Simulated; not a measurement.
**The cluster Sn₃O₃− (doublet): inputs that go wrong**

2 inputs were typed for the cluster Sn₃O₃− (doublet). Each is run as it stands; the log then has to tell whether the result can be used.

Computed with an electronic-structure code, Gaussian basis. Level: the settings change from run to run.

10 further runs of the same task are left out: 8 that didn't finish, 2 set aside as unsound or not needed. Runs told in other sessions of the task aren't counted.

## 1. The geometry

The geometry comes from an earlier relaxation with B3LYP-D4/def2-SVPD; it is a stationary point. Sn takes a core potential in def2 sets; no spin-orbit term is included.

6 atoms, charge -1, spin multiplicity 2.

Atoms are counted from 1 here; the program's logs count them from 0.

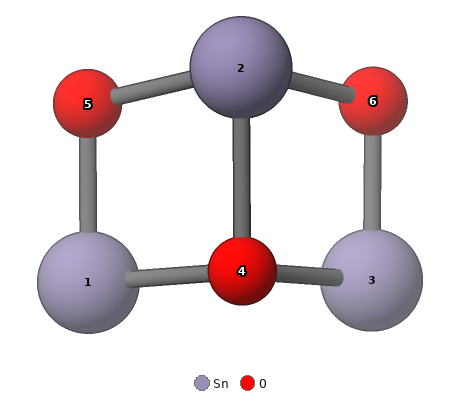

The structure; tin purple, oxygen red; atoms are numbered from 1 in the order of the file.

## 2. Try 1

Contents of in.yaml:

```yaml
crystal:
  periodic: [false, false, false]
  atoms:
    - {symbol: Sn, position_ang: [-1.407475, -1.284465, 0.666402]}
    - {symbol: Sn, position_ang: [1.020478, 0.857974, 0.890367]}
    - {symbol: Sn, position_ang: [0.074085, -0.281804, -1.997625]}
    - {symbol: O, position_ang: [0.597333, -1.164197, -0.106105]}
    - {symbol: O, position_ang: [-0.889113, 0.430459, 1.617055]}
    - {symbol: O, position_ang: [0.604702, 1.442032, -1.070104]}
basis:
  gaussian: {orbitals: x2c-TZVPPall, point_charges: [{charge: 2.00, position_ang: [5.381, 0.337, -0.320]}]}
total_charge: -1
magnetization: {spin_polarized: true, initial_magnetization: 1}
hamiltonian: {xc: {name: wPBEh}}
scf: {omitted_lower_state_checks: [starts]}
```

Run with:

```bash
$ dft run in.yaml --threads 4 --pin off --events-out ev --progress --plain --max-ram 4787MiB
```

The log of the run:

```text
Functional definition: wPBEh
  name "wPBEh"
  cite "Heyd, Scuseria & Ernzerhof, J. Chem. Phys. 118, 8207 (2003) doi:10.1063/1.1564060"
  cite "Krukau, Vydrov, Izmaylov & Scuseria, J. Chem. Phys. 125, 224106 (2006) doi:10.1063/1.2404663"
  cite "Heyd & Scuseria, J. Chem. Phys. 120, 7274 (2004) doi:10.1063/1.1668634"
  cite "Ernzerhof & Perdew, J. Chem. Phys. 109, 3313 (1998) doi:10.1063/1.476928"
  cite "Perdew, Burke & Ernzerhof, Phys. Rev. Lett. 77, 3865 (1996) doi:10.1103/PhysRevLett.77.3865"
  parent pbe
  parameter a = 0.25
  parameter omega = 0.11/bohr
  exchange = wpbe_x - a*pbe_x_sr(omega) + a*exact_x_sr(omega)
  correlation = pbe_c
these checks for a lower state are left out or cut short: starts
2352 factors; integrals over basis functions are off by at most 6.9e-4 eV
97 factors; integrals over basis functions are off by at most 3.1e-7 eV
Error: with its mean field the run needs 5.58 GiB of memory, and 4.67 GiB are given
refused for memory
```

Wall time 5.5 s (4 threads of Intel Xeon Platinum 8259CL at 2.50GHz, shared host); peak memory 0.66 GiB.

What is wrong: The program refused the input before any cycle. The line that matters: «with its mean field the run needs 5.58 GiB of memory, and 4.67 GiB are given» The job doesn't fit into the memory allowed. It asks for 5.58 GiB, and 4.67 GiB are there. What to do: raise the memory limit.

## 3. Try 2

Contents of in.yaml:

```yaml
crystal:
  periodic: [false, false, false]
  atoms:
    - {symbol: Sn, position_ang: [-1.407475, -1.284465, 0.666402]}
    - {symbol: Sn, position_ang: [1.020478, 0.857974, 0.890367]}
    - {symbol: Sn, position_ang: [0.074085, -0.281804, -1.997625]}
    - {symbol: O, position_ang: [0.597333, -1.164197, -0.106105]}
    - {symbol: O, position_ang: [-0.889113, 0.430459, 1.617055]}
    - {symbol: O, position_ang: [0.604702, 1.442032, -1.070104]}
basis:
  gaussian: {orbitals: ANO-RCC-VTZP, nuclear_model: gaussian}
total_charge: -1
magnetization: {spin_polarized: true, initial_magnetization: 4}
hamiltonian: {xc: {name: revPBE}, dispersion: d3bjatm}
scf: {lower_state_search: full}
output: {forces: true}
```

Same command.

The log of the run:

```text
Error: a molecule whose nuclei and cores have a total charge of 174 cannot have a net charge of -1 together with 4 unpaired electrons
```

It took 0.05 s on 4 threads of Intel Xeon Platinum 8259CL at 2.50GHz, shared host.

What is wrong: The program refused the input. The number of unpaired electrons doesn't fit the electron count. Cure: make charge and initial_magnetization agree: an even electron count takes an even number of unpaired electrons.

## 4. Summary

```csv
try,level,ended,cause,time
1,wPBEh/x2c-TZVPPall,refused,the job doesn't fit into the memory allowed,5.5 s
2,revPBE/ANO-RCC-VTZP,refused,the number of unpaired electrons doesn't fit the electron count,0.05 s
```

2 refused.
